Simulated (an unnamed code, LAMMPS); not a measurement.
# Gap against volume in glassy 63GeO2-37SiO2 (mol %) (105 atoms)

Density of this cell: 3.18 g/cm³. The cell holds 105 atoms: 22 Ge, 13 Si and 70 O. Cell: a = 11.919 Å, b = 11.812 Å, c = 11.435 Å, α = 92.2°, β = 90.9°, γ = 90.3°. The starting structure: 105 atoms (22 Ge, 13 Si, 70 O) placed at random at 3.15 g/cm³, melted at 4000 K for 10 ps at fixed volume with the Morse and Coulomb pair potential with partial charges (Pedone, Malavasi, Menziani, Cormack and Segre, J. Phys. Chem. B 110, 11780 (2006)). Quenched from 4000 K to 300 K at 25 K/ps and fixed volume, held 10 ps at zero pressure, then minimised at fixed cell.

Calculated with the unnamed code: Kohn-Sham DFT, PBE, PAW (set soft_2), plane waves; cutoff 420 eV, Γ point, fixed occupations. The relaxed cell was scaled evenly and the atoms were relaxed at each volume. The gap is that between the highest filled and the lowest empty Kohn-Sham level on the run's k-points.

| volume (Å³/atom) | gap (eV) |
| --- | --- |
| 13.786 | 2.519 |
| 14.399 | ? |
| 14.858 | 2.626 |
| 15.318 | 2.580 |
| 15.777 | 2.507 |
| 16.237 | 2.422 |

**Question.** Fit a straight line in ln V to the rows given and interpolate to the withheld row.

Worked fit:

A volume deformation potential makes the spacing linear in u = ln(V/V0), with V0 = 15.318 Å³ the relaxed volume; v is the spacing.

```
u = ln(V/V0)  v (eV)
   -0.105360  2.5187
  -0.0304602  2.6262
           0  2.5798
   0.0295585  2.5069
   0.0582688  2.4223
```

With n = 5: mean u = -0.00959868, mean v = 2.53078, Σ(u − ū)² = 0.015837, Σ(u − ū)(v − v̄) = -0.0086606. Slope b = -0.0086606 / 0.015837 = -0.54686; intercept a = v̄ − b ū = 2.5255.

At the withheld volume u = -0.06188, and v = a + b u.

Prediction at 14.399: 2.559 eV. The run gave 2.422 eV, so the fit is high by 0.14 eV (5.7 % of the value).

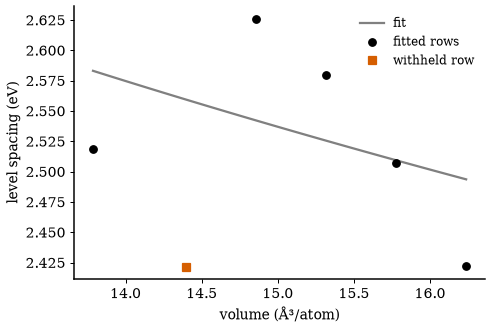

The fit, the rows that it rests on and the withheld row.

The rows follow a line only loosely (correlation 0.16 in size over all rows, under the 0.97 asked here), so the slope of -0.55 eV is a mean trend and no deformation potential. Among the rows given, the largest miss of the fit is at 14.858, by 0.084 eV (41 % of the range of the table).

Limits: The table spans 16 % in volume, wide for a linear law. Semilocal functionals tend to put gaps under measured ones. Only the Γ point is sampled. Atoms move by up to 0.8 Å in these relaxations, so the structure changes along the series. Defect or tail levels can set the spacing of a disordered cell.

Wall times in the study that this comes from, which may hold more runs than are used here (unnamed code, PBE, Si13Ge22O70, 105 atoms, k-mesh 1×1×1, cutoff 420 eV), all on 4 threads of Intel Xeon at 2.80GHz (Skylake/Cascade Lake), shared host:

| run | runs | wall time |
| --- | --- | --- |
| SCF and DOS | 1 | 35 s |
| relaxation of atoms | 5 | 2.6 to 4.4 min each |

[Logs are printed without paths, hosts, clocks, repeated set-up lines and the standing remarks that a program may print on its own settings, such as how far it seeks lower states.]

[Hosts, paths, dates, database ids (printed as entryN), source tags and the programs' standing remarks are cut or masked in the printed files.]
